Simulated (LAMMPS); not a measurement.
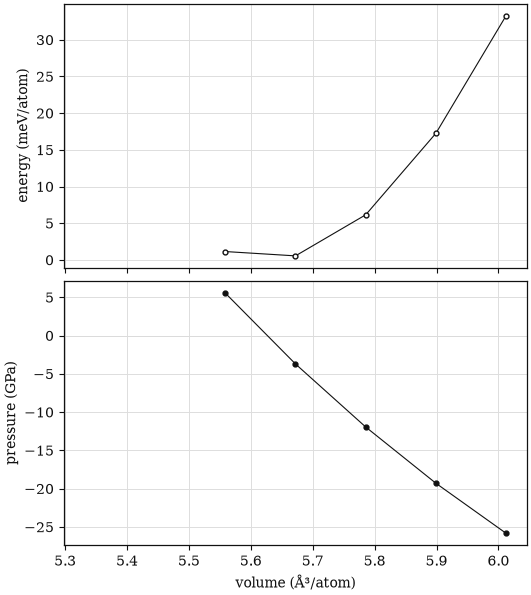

Plotted: energy and pressure against volume for C, space group P6_3/mmc (No. 194).

The given structure:
```
CELL_PARAMETERS angstrom
2.52210 0.00000 0.00000
-1.26105 2.18420 0.00000
0.00000 0.00000 4.11860
ATOMIC_POSITIONS crystal
C 0.66667 0.33333 0.93750
C 0.33333 0.66667 0.43750
C 0.66667 0.33333 0.56250
C 0.33333 0.66667 0.06250
```

Method: interatomic potential or force field; energies at scaled volumes of the given cell, shape and fractions fixed unless a setting frees them, counted from the fit's minimum, third-order Birch-Murnaghan fit (LAMMPS 22 Jul 2025 update 4).

```csv
setting,value
method,AIREBO
potentials,CH.airebo
```

The points at volume 5.3318 Å³/atom and 5.4452 Å³/atom are left out of the plot. What values does the calculation give there?

```tsv
volume (Å³/atom)	energy (meV/atom)	pressure (GPa)
5.3318	24.03	27.62
5.4452	8.68	15.95
```

Limits of the calculation: shape and atomic fractions are frozen while scaling, which makes layered, chain and framework solids too stiff.

Cost: the LAMMPS run behind this took 0.45 s of wall time on one thread of Intel Xeon Platinum 8259CL (Skylake/Cascade Lake). Command: `lmp -in in.lammps -log none -nocite`. The host was shared, so the time is rough.
